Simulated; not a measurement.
# Density of states of MnCl₂

MnCl₂, trigonal, space group R3̄m (No. 166), with a = 3.686 Å and c = 17.470 Å. Computed with r²SCAN (a plane-wave cutoff of 500 eV and 4 × 8 × 8 k-points). Moments: Mn 4.5 μB, half of them up and half down, so that they cancel. Other orders can lie lower. The curves are smoothed (Gaussian, σ = 0.3 eV). Zero is the top of the valence band. Much of the empty weight without a curve is what the projection leaves unassigned; the run counts them as Mn 4p, though other empty shells have a part in them.

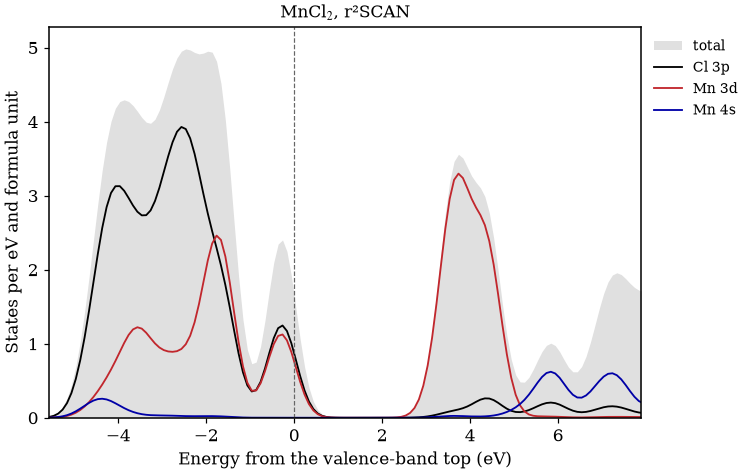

The uppermost 1 eV of the filled states is a mix of Cl 3p (52 %) and Mn 3d (47 %). Above the gap of 3.1 eV, the first 1.5 eV of empty states are almost purely Mn 3d (90 %). The tallest filled peak in the plot stands near −2.5 eV and is mainly Cl 3p (83 %) with Mn 3d (16 %).

r²SCAN as a rule gives too small a gap. The run says nothing on whether this crystal structure is the stable one.

Run time: 18 s on 4 threads of Intel Xeon Platinum 8581C at 2.30GHz (Emerald Rapids), shared host (SCF, states at listed k-points and DOS, r2SCAN, spin-polarised, MnCl2, 6 atoms, k-mesh 4×8×8, cutoff 500 eV).
